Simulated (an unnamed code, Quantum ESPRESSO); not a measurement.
# Bands by layer and vacuum level of monolayer H-MoSe2, part 2 of 7

Aim: the bands that angle-resolved photoemission would see on monolayer H-MoSe2, and the vacuum level.

From the literature, measured:
- Band energy, valence band maximum at K above valence band at Gamma: 0.4 eV (constant-current scanning tunnelling spectroscopy; MBE-grown monolayer on graphite; 77 K; K-point edge taken as mid-point of the transition from TMD to graphite states; MoSe2 spectrum not shown in the passage). “Visualizing band offsets and edge states in bilayer–monolayer transition metal dichalcogenides lateral heterojunction”, 2016, pmc:4735610.
- Band energy, STS feature V2 (band 1 near Gamma), depth below VBM at K: 0.44 eV (STS dI/dV peak; MBE ~0.8 ML film on epitaxial bilayer graphene; 5 K; STS density-of-states peak, assigned to band 1 near Gamma by comparison with ARPES (0.39 eV)). “Observation of giant bandgap renormalization and excitonic effects in a monolayer transition metal dichalcogenide semiconductor”, 2014, arxiv:1404.2331.
- Work function, first field emission resonance, centre of triangular domain (approximates local work function): 4.88 eV (field emission resonances in dz/dV STS; MBE-grown single layer on graphite, pristine triangular domain; 77 K; First field emission resonance, only related to the local work function; tip field shifts it; nanometre-sized domain on HOPG). “Selective self-assembly of 2,3-diaminophenazine molecules on MoSe2 mirror twin boundaries”, 2019, pmc:6599086.

The unnamed code and Quantum ESPRESSO 7.5; DFT, LDA, plane-wave PAW, default files, scalar-relativistic (the session's first sound run).

So far, gap on the k-mesh (eV): step 2 (the crystal that the slab is cut from) 0.851.

## 3. Relaxation

System of this step: MoSe2. The cell holds 3 atoms: 2 Se and 1 Mo. Cell: a = 3.292 Å, b = 3.292 Å, c = 18.226 Å, α = 90.0°, β = 90.0°, γ = 120.0°. It derives from MoSe2. How the cell was made: sheets cut from a layered crystal; 1 sheet. Regions: L1, 1 atom (1 Se); L2, 1 atom (1 Mo); L3, 1 atom (1 Se). Vacuum lies along c.

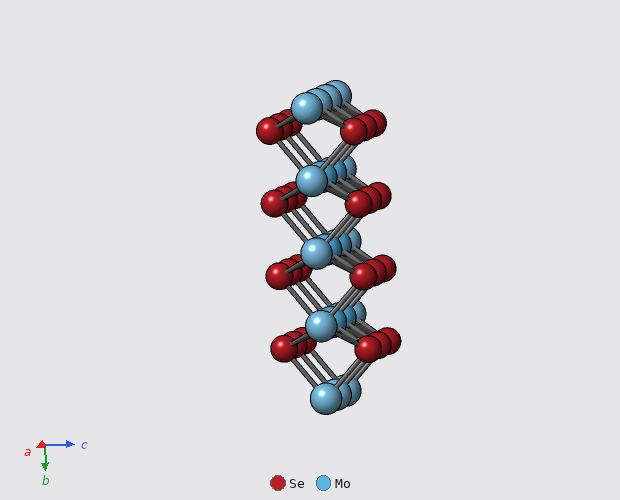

The cell of this step (selenium red, molybdenum blue). 2×3×1 cells are drawn. Some periodic images of atoms are drawn too.

Levels and vacuum steps follow bond lengths, so the atoms are relaxed first. A dispersion term is on. Its parameters are those fitted for PBE, a rough choice beside LDA, which binds strongly by itself.

input.yaml

```yaml
crystal:
  lattice:
    - [3.292001893, 0.0, 0.0]
    - [-1.646000946, 2.850957268, 0.0]
    - [0.0, 0.0, 18.2255359994]
  atoms:
    - { symbol: Se, position: [0.0, 0.0, 0.588489469] }
    - { symbol: Mo, position: [0.333333333, 0.666666667, 0.499822666] }
    - { symbol: Se, position: [0.0, 0.0, 0.411510531] }
kpoints:
  mp_grid: { grid: [6, 6, 1] }
scf:
  occupations: { method: fermi_dirac, width: 0.02 }
  n_extra_bands: 8
hamiltonian:
  xc: lda
  pseudopotentials: { kind: paw }
  dispersion: d3bj
output:
  forces: true
  write_potential: true
  volumetric_format: []
relax:
  f_tol: 0.03
  max_steps: 45
  cell: { fix: [c, alpha, beta] }
```

Command:

```sh
$ dft run input.yaml --threads 4 --pin off --max-ram 12288MiB --backend cpu --events-out ev --progress --plain --runs-dir out
```

Numbers of over 12 decimals in the logs are rounded to 6 here.

The program printed:

```text
Warning: the engine holds no damping parameters fitted to this dispersion correction and functional, so the run takes those fitted to pbe (hamiltonian.dispersion, under Limitations)
[...]
Crystal: 3 atoms, lattice volume = 171.053 Å³
Basis set: ecut = 420 eV, 3397 PW (Γ)
Bands: 31, of which v1, the nominal top of the filled ones, is band 23 counted from 1 (22 counted from 0)
Symmetry: 6 space group operations
[...]
k-points: 7 of 36 (time reversal used)
[...]
SCF iter   1: F=—  HF=-15612.455337 eV  |F-HF|=—  |Δ(HF+E_count)|=         —  Δρ=4.16e-3  dr2=8.82e-3  ethr=1.77e-3  ⟨swp⟩=9.0  Hψ=1080  notcnv=0
[...]
SCF iter   8: F=-15612.456424 eV  HF=-15612.456424 eV  |F-HF|=3.59e-9  |Δ(HF+E_count)|=   1.84e-8  Δρ=3.19e-6  dr2=1.26e-8  ethr=2.17e-10  ⟨swp⟩=9.3  Hψ=1460  notcnv=0
SCF 1 converged in 8 iterations: F = -15612.456424 eV  dr2 = 1.26e-8
[...]
relax step   1: F+E_penalty+E_count = -15612.45642360 eV  Δ(F+E_penalty+E_count) = +0.000e0 eV  max|allowed force component| = 4.027e-1 eV/Å  Δτ_max = 0.0000 Å  P = -0.746 GPa  Ω = 171.053 Å³  fix = [c, alpha, beta]  reactions: c +1.062 GPa  (8 SCF iters, dr2 threshold 1.00e-7 eV, accepted)
Crystal: 3 atoms, lattice volume = 154.778 Å³
Basis set: ecut = 420 eV, 3001 PW (Γ)
[...]
iter 1 solved again at ethr=1.43e-4 eV; its pass at ethr=3.10e-3 eV (dr2=6.58e-2 eV) is discarded
[...]
SCF iter   9: F=-15612.434610 eV  HF=-15612.434610 eV  |F-HF|=9.19e-9  |Δ(HF+E_count)|=   2.25e-9  Δρ=3.02e-6  dr2=1.45e-8  ethr=2.09e-10  ⟨swp⟩=8.3  Hψ=1493  notcnv=0
SCF 2 converged in 9 iterations: F = -15612.434610 eV  dr2 = 1.45e-8
[...]
relax step   2: F+E_penalty+E_count = -15612.43461003 eV  Δ(F+E_penalty+E_count) = +2.181e-2 eV  max|allowed force component| = 7.815e-1 eV/Å  Δτ_max = 0.1253 Å  P = -0.021 GPa  Ω = 154.778 Å³  energy of the carried Pulay correction = +1.102e-3 eV  fix = [c, alpha, beta]  (9 SCF iters, dr2 threshold 3.00e-7 eV, rejected (line search))
Crystal: 3 atoms, lattice volume = 162.860 Å³
Basis set: ecut = 420 eV, 3265 PW (Γ)
[...]
SCF iter  11: F=-15612.520552 eV  HF=-15612.520552 eV  |F-HF|=3.46e-11  |Δ(HF+E_count)|=  4.00e-11  Δρ=1.11e-7  dr2=8.79e-12  ethr=1.00e-12  ⟨swp⟩=7.9  Hψ=1031  notcnv=0
SCF 3 converged in 11 iterations: F = -15612.520552 eV  dr2 = 8.79e-12
relax step   3: F+E_penalty+E_count = -15612.52055176 eV  Δ(F+E_penalty+E_count) = -6.413e-2 eV  max|allowed force component| = 1.513e-2 eV/Å  Δτ_max = 0.0501 Å  P = -0.100 GPa  Ω = 162.860 Å³  energy of the carried Pulay correction = +5.411e-4 eV  fix = [c, alpha, beta]  reactions: c -0.052 GPa  (11 SCF iters, accepted)
[...]
relax step   4: F+E_penalty+E_count = -15612.52072621 eV  Δ(F+E_penalty+E_count) = -1.745e-4 eV  max|allowed force component| = 7.837e-3 eV/Å  Δτ_max = 0.0006 Å  P = +0.022 GPa  Ω = 162.394 Å³  energy of the carried Pulay correction = +5.727e-4 eV  fix = [c, alpha, beta]  reactions: c +0.017 GPa  (6 SCF iters, dr2 threshold 3.84e-8 eV, accepted)
[...]
SCF iter   8: F=-15612.520162 eV  HF=-15612.520162 eV  |F-HF|=2.91e-11  |Δ(HF+E_count)|=  3.64e-11  Δρ=5.58e-8  dr2=3.50e-12  ethr=1.00e-12  ⟨swp⟩=7.1  Hψ=1124  notcnv=0
SCF 5 converged in 8 iterations: F = -15612.520162 eV  dr2 = 3.50e-12
relax step   5: F+E_penalty+E_count = -15612.52016187 eV  Δ(F+E_penalty+E_count) = +5.643e-4 eV  max|allowed force component| = 7.930e-3 eV/Å  Δτ_max = 0.0000 Å  P = +0.021 GPa  Ω = 162.394 Å³  fix = [c, alpha, beta]  reactions: c +0.017 GPa  stress off target by 2.37e-2 GPa on what of the cell is left free  SCF on the basis re-selected at this cell (its energy is not comparable with the rows above)  (8 SCF iters)
basis re-selected at this cell: Δ(F+E_penalty+E_count) = +5.643e-4 eV, ΔP = -0.000 GPa vs the last step (what re-selecting the basis moved, of the pressure what is left beyond the Pulay correction that the steps carried, after the strain that the cell walked since its last selection, with what the two solves' SCF thresholds leave and, on support functions, any second-order correction that the steps lacked; it is no m [...]
WARN: The output density's exchange-correlation potential varies sharply where the density is thin. Do not read a vacuum level from v_tot or v_xc, or from such a field of the output density. On a cell that repeats whose density bears no net charge and no dipole along the vacuum's axis use v_es (v_loc + v_h of the components); under efield.dipole_correction with no amplitude use v_es + v_field, which holds any externa [...]
SCF converged after 8 iterations
Free energy (F): -15612.520162 eV
[...]
Internal energy: -15612.520162 eV  (E = F + TS)
E sigma→0 (E₀):  -15612.520162 eV
Fermi energy:    1.700398 eV
[...]
--- Forces (eV/Å), atoms counted from 1 ---
  atom   1  Se    -0.00000000    -0.00000000     0.00793534
  atom   2  Mo     0.00000000     0.00000000    -0.00006305
  atom   3  Se    -0.00000000    -0.00000000    -0.00785636
  max |Σ_I F_I| component: 1.59e-5 eV/Å
--- Stress (GPa, compression-positive) ---
        0.023700      -0.000000       0.000000
       -0.000000       0.023700      -0.000000
        0.000000      -0.000000       0.016671
  P = ⅓ Tr σ = 0.0214 GPa (0.214 kbar)
--- Band table (eV; the first three rows and the last of 7) ---
  k-point 0: bands = [... 19 lower, -1.1900, -0.1339, -0.1339, 0.4126, 4.0906, 4.0906, 4.3529, 4.3529, ... 4 higher]
  k-point 1: bands = [... 19 lower, -0.7964, -0.7176, -0.1076, 0.2961, 3.0629, 3.4468, 3.8006, 4.5880, ... 4 higher]
  k-point 2: bands = [... 19 lower, -1.5698, -0.8788, -0.2180, 0.0688, 2.9017, 3.1580, 4.1068, 5.1289, ... 4 higher]
  k-point 6: bands = [... 19 lower, -2.5238, -2.2336, -1.3392, 0.9133, 2.6679, 3.4499, 4.3011, 5.7718, ... 4 higher]
--- Relaxed structure (4 steps of the walk, 3 accepted, 1 SCFs on fresh bases) ---
  F+E_penalty+E_count = -15612.52016187 eV   max|allowed force component| = 7.930e-3 eV/Å   (the final SCF, on the basis selected at the relaxed cell)
  cell:  # Å, volume = 162.3943 Å³
    - [3.207598, -2.812736977892307e-10, 0]
    - [-1.603799, 2.777861, 0]
    - [0, 0, 18.2255359994]
  atoms:
    - { symbol: Se, position: [-2.3581271472827347e-17, -1.2335811399084736e-17, 0.591150] }
    - { symbol: Mo, position: [0.333333, 0.666667, 0.499941] }
[...]
```

Elapsed: 3.9 s, on 4 threads of Arm Neoverse V2, shared host; peak memory 0.44 GiB.

The steps of the relaxation:

```
step  energy less that of the first step (eV)  largest force component (eV/Å)  pressure (GPa)  volume (Å³)
   1                                   0.0000                          0.4027           -0.75       171.05
   2                                   0.0218                          0.7815           -0.02       154.78
   3                                  -0.0641                          0.0151           -0.10       162.86
   4                                  -0.0643                          0.0078            0.02       162.39
  5*                                  -0.0637                          0.0079            0.02       162.39
```

Relaxation steps marked * repeat the geometry before them on a plane-wave basis chosen anew for their cell, so energy and pressure can jump there. Relaxation step 2 was tried and not accepted.

The run keeps the 6 symmetry operations that it works with, so distortions that break them were not tested.

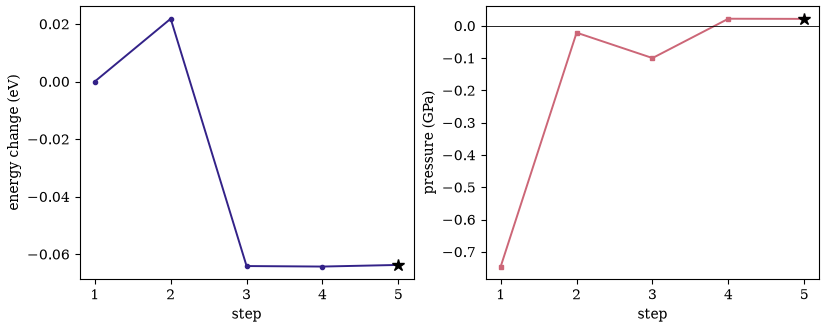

Energy and pressure along the relaxation. Stars mark steps on a basis chosen anew.

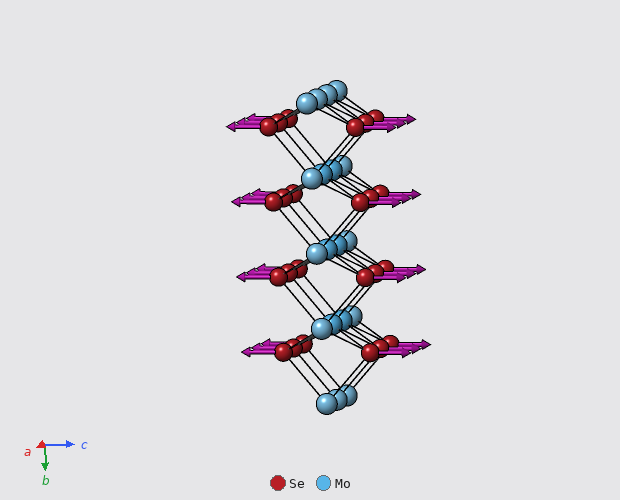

Displacements in the relaxation, exaggerated, measured against the changing cell; the longest in the cell stands for 0.05 Å. 2×3×1 cells are drawn. Some periodic images of atoms are drawn too.

```
cell as run  before  after  change
      a (Å)   3.292  3.208  -2.6 %
      b (Å)   3.292  3.208  -2.6 %
```

The atoms that moved most (Å, along periodic axes as changes of fractional coordinates times the final cell, across vacuum about the mean position):

```
atom     dx     dy      dz  length
 Se3  0.000  0.000  -0.051   0.051
 Se1  0.000  0.000   0.048   0.048
```

The relaxed structure:

```xyz
3
Lattice="3.2076 0.0000 0.0000 -1.6038 2.7779 0.0000 0.0000 0.0000 18.2255" Properties=species:S:1:pos:R:3
Se    0.0000    0.0000   10.7740
Mo    0.0000    1.8519    9.1117
Se    0.0000    0.0000    7.4493
```

A gap read on the k-mesh alone can miss the band edges.

Numbers from this step:

```
free energy                                                         : -15612.5202 eV
Fermi energy                                                        : 1.700 eV
pressure                                                            : 0.02136 GPa
gap on the k-mesh                                                   : 1.596 eV
ionisation potential, upper face                                    : 5.522 eV
upper vacuum level less the lowest empty level (Kohn–Sham affinity) : 3.926 eV
ionisation potential, lower face                                    : 5.522 eV
```

The relaxation ends with a largest force component of 0.0079 eV/Å.

## 4. Bands by layer

The main run: bands along the zone's path, the projected DOS and the planar potential.

input.yaml

```yaml
crystal:
  lattice:
    - [3.20759768, -3.0e-10, 0.0]
    - [-1.6037988397, 2.7778610761, 0.0]
    - [0.0, 0.0, 18.2255359994]
  atoms:
    - { symbol: Se, position: [0.0, 0.0, 0.5911503609] }
    - { symbol: Mo, position: [0.3333333333, 0.6666666667, 0.4999409757] }
    - { symbol: Se, position: [0.0, 0.0, 0.4087313293] }
kpoints:
  mp_grid: { grid: [12, 12, 1] }
scf:
  occupations: { method: fermi_dirac, width: 0.02 }
  n_extra_bands: 8
hamiltonian:
  xc: lda
  pseudopotentials: { kind: paw }
output:
  forces: true
  write_potential: true
  volumetric_format: []
  efg: { contact_densities: true }
  dos:
    projected: true
    de: 0.05
    e_range: [-30, 12]
    method: { smearing: { sigma: 0.12, scheme: gaussian } }
  eigenstates:
    kpoints:
      - [0.33333333, 0.33333333, 0.0]
      - [0.31666667, 0.31666667, 0.0]
      - [0.3, 0.3, 0.0]
      - [0.28333333, 0.28333333, 0.0]
      - [0.26666667, 0.26666667, 0.0]
      - [0.25, 0.25, 0.0]
      # [... 40 more points ...]
      - [0.36666667, 0.26666667, 0.0]
      - [0.35, 0.3, 0.0]
    e_range: [-8.0, 6.0]
    unfold:
      supercell_matrix: [[1, 0, 0], [0, 1, 0], [0, 0, 1]]
      layers:
        axis: 3
        edges: [0.189259, 0.431534, 0.46702, 0.532862, 0.568439, 0.810623]
```

The program printed:

```text
Warning: the atoms were moved onto the symmetric positions of the space group found under crystal.symmetry.tolerance 1.0e-5 (fractional; no operation is sought that the atoms, as they stand in a round, miss by more than twice it, and no atom is moved by as much as it), and the run uses the moved positions. Before a round's move an operation carried an atom to 3.17e-6 Å from where it should land, the largest such dist [...]
[...]
Crystal: 3 atoms, lattice volume = 162.394 Å³
Basis set: ecut = 420 eV, 3241 PW (Γ)
Bands: 31, of which v1, the nominal top of the filled ones, is band 23 counted from 1 (22 counted from 0)
Symmetry: 12 space group operations
[...]
k-points: 19 of 144 (time reversal used)
[...]
SCF iter   1: F=—  HF=-15611.425383 eV  |F-HF|=—  |Δ(HF+E_count)|=         —  Δρ=4.66e-3  dr2=1.44e-2  ethr=1.77e-3  ⟨swp⟩=9.4  Hψ=3017  notcnv=0  defer=1
[...]
SCF iter   7: F=-15611.423751 eV  HF=-15611.423751 eV  |F-HF|=4.32e-8  |Δ(HF+E_count)|=   3.48e-7  Δρ=8.21e-6  dr2=7.97e-8  ethr=2.17e-10  ⟨swp⟩=17.1  Hψ=5198  notcnv=0
SCF 1 converged in 7 iterations: F = -15611.423751 eV  dr2 = 7.97e-8
[...]
NSCF: frozen V_eff on 48 k-points
[...]
SCF converged after 7 iterations
Free energy (F): -15611.423751 eV
[...]
Internal energy: -15611.423751 eV  (E = F + TS)
E sigma→0 (E₀):  -15611.423751 eV
Fermi energy:    1.699077 eV
[...]
--- Forces (eV/Å), atoms counted from 1 ---
  atom   1  Se     0.00000000     0.00000000     0.12940783
  atom   2  Mo    -0.00000000    -0.00000000     0.00000000
  atom   3  Se     0.00000000     0.00000000    -0.12940783
  max |Σ_I F_I| component: 1.85e-17 eV/Å
[...]
atom   1  Se V_zz =   -10.885366   η = 0.0000   by run symmetry: allowed
            electrostatic potential = -4702.563461 V   contact ρ = 261631.430605 e/Å³
  atom   2  Mo V_zz =    -6.165432   η = 0.0000   by run symmetry: allowed
            electrostatic potential = -6341.527280 V   contact ρ = 592708.074046 e/Å³
  atom   3  Se V_zz =   -10.885366   η = 0.0000   by run symmetry: allowed
            electrostatic potential = -4702.563461 V   contact ρ = 261631.430605 e/Å³
--- Band table (eV; the first three rows and the last of 19) ---
  k-point 0: bands = [... 19 lower, -1.1903, -0.1340, -0.1340, 0.4125, 4.0904, 4.0904, 4.3521, 4.3521, ... 4 higher]
  k-point 1: bands = [... 19 lower, -1.1052, -0.3075, -0.0317, 0.4048, 3.7732, 3.8336, 4.1858, 4.2460, ... 4 higher]
  k-point 2: bands = [... 19 lower, -0.7976, -0.7177, -0.1078, 0.2958, 3.0621, 3.4466, 3.7998, 4.5878, ... 4 higher]
  k-point 18: bands = [... 19 lower, -2.5247, -2.2336, -1.3396, 0.9116, 2.6677, 3.4496, 4.2995, 5.7716, ... 4 higher]
```

It took 6.9 s on 4 threads; peak memory 0.53 GiB; 26 s of CPU time.

This step gave:

* free energy: -15611.4238 eV
* Fermi energy: 1.699 eV
* symmetry operations: 12
* gap on the k-mesh: 1.597 eV
* share of occupied states in no projected shell: 0.0095 of the occupied states in the window
* ionisation potential, upper face: 5.524 eV
* upper vacuum level less the lowest empty level (Kohn–Sham affinity): 3.927 eV
* ionisation potential, lower face: 5.524 eV

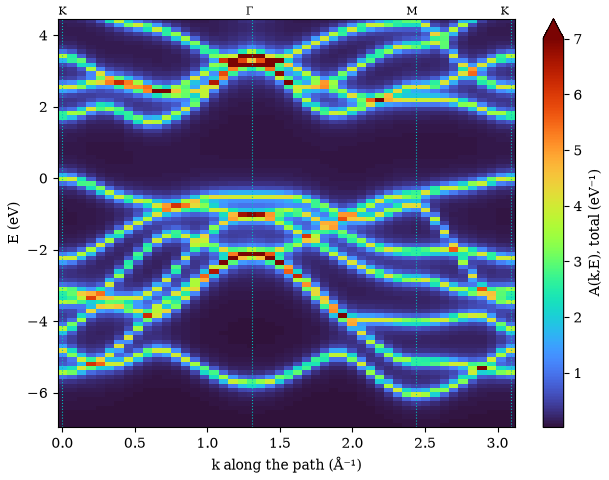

A(k,E), total over k along the path and E. Zero: valence-band maximum.

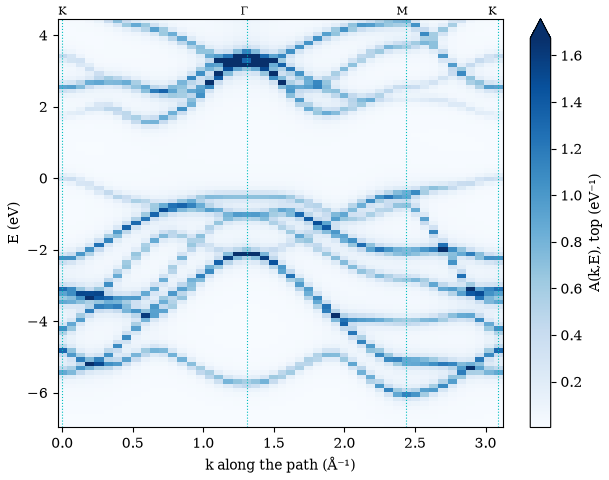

A(k,E), top over k along the path and E. Zero: valence-band maximum.

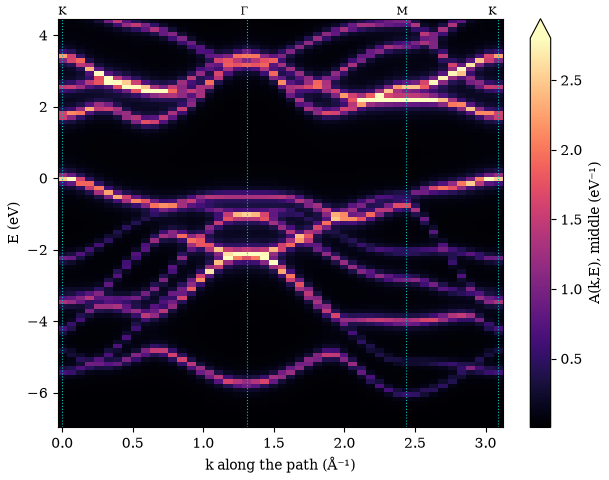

A(k,E), middle over k along the path and E. Zero: valence-band maximum.

Peaks of A(k,E) at the labelled points: for each region the eleven nearest the zero at most, each over 6 % of that point's highest, and the highest may be left out; weight and spread sum the levels within three half widths or 0.3 eV, so near peaks share levels. Peaks of the spectral function, the first 40 of 77 rows:

```
point  weight on  E (eV)  A (1/eV)  weight near the peak  rms spread of levels (eV)
    K      total   -5.41     4.066                     1                          0
    K      total   -4.81     4.137                     1                          0
    K      total   -4.23     4.128                     1                          0
    K      total   -3.43     4.338                     2                      0.146
    K      total   -3.15     4.311                     2                      0.146
    K      total   -2.25      4.05                     1                          0
    K      total    0.01     3.973                     1                          0
    K      total    1.75     3.999                     1                          0
    K      total    2.55     4.012                     1                          0
    K      total    3.39      4.04                     1                          0
    K        top   -5.41     0.989                 0.242                          0
    K        top   -4.81     1.309                 0.319                          0
    K        top   -4.23     1.181                 0.286                          0
    K        top   -3.43     1.043                 0.622                       0.14
    K        top   -3.15     1.638                 0.622                       0.14
    K        top   -2.25     1.059                 0.261                          0
    K        top    0.01     0.373                 0.093                          0
    K        top    1.75     0.185                 0.044                          0
    K        top    2.55     0.939                 0.237                          0
    K        top    3.39     0.478                 0.117                          0
    K     middle   -5.41     0.725                  0.18                          0
    K     middle   -4.81     0.301                 0.067                          0
    K     middle   -4.23     0.726                 0.176                          0
    K     middle   -3.43      1.55                  0.42                      0.081
    K     middle   -2.25      0.91                 0.225                          0
    K     middle    0.01     2.788                 0.704                          0
    K     middle    1.75     2.453                 0.616                          0
    K     middle    2.55     1.499                 0.369                          0
    K     middle    3.39     2.489                 0.619                          0
    Γ      total   -5.73     3.989                     1                          0
    Γ      total   -2.11     11.68                     3                      0.012
    Γ      total   -1.05     8.055                     2                          0
    Γ      total   -0.49     4.155                     1                          0
    Γ      total    3.19     8.617                     4                      0.131
    Γ      total    3.45     8.582                     4                      0.131
    Γ        top   -5.73     0.807                 0.202                          0
    Γ        top   -2.11     1.911                 0.489                      0.012
    Γ        top   -1.05     1.116                 0.276                          0
    Γ        top   -0.49     0.738                 0.179                          0
    Γ        top    3.19     2.433                 1.199                      0.131
```

[end of part 2 of 7]

[Logs are printed without paths, hosts, clocks, repeated set-up lines and the standing remarks that a program may print on its own settings, such as how far it seeks lower states.]

[Hosts, paths, dates, database ids (printed as entryN), source tags and the programs' standing remarks are cut or masked in the printed files.]

[Maps of the electrostatic potential energy from the unnamed code leave out the sawtooth potential of an applied field or a dipole correction, so their vacuum need not be flat; work functions include it.]
